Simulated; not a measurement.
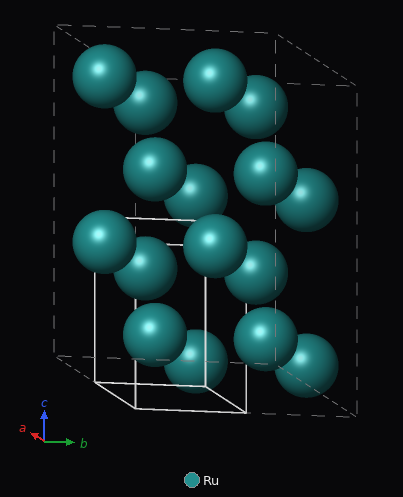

Shown here is a spheres-only view of the crystal, taken from a general direction. Solid lines give the unit cell, repeated here 2×2×2 times. Cell: a = 2.742 Å, b = 2.745 Å, c = 4.197 Å, α = 90.00°, β = 90.00°, γ = 119.91°.

- The element is ruthenium.
- Within 0.01 Å the space group is P6_3/mmc (No. 194), primitive hexagonal: hexagonal close-packed (Mg type).
- The cell holds two atoms.
- Ru bonds to twelve Ru in an anticuboctahedral arrangement at about 2.6 to 2.7 Å.

The structure was taken from a structure listed in the Materials Project. The cell was then strained or its atoms displaced on purpose. It was set up as input for a calculation with the program.

Cost: the PBE cell relaxation behind this (2 atoms in its input) lasted 0.02 s of wall time on 8 threads of Arm Neoverse V1. The host was shared, and the program was a development build.
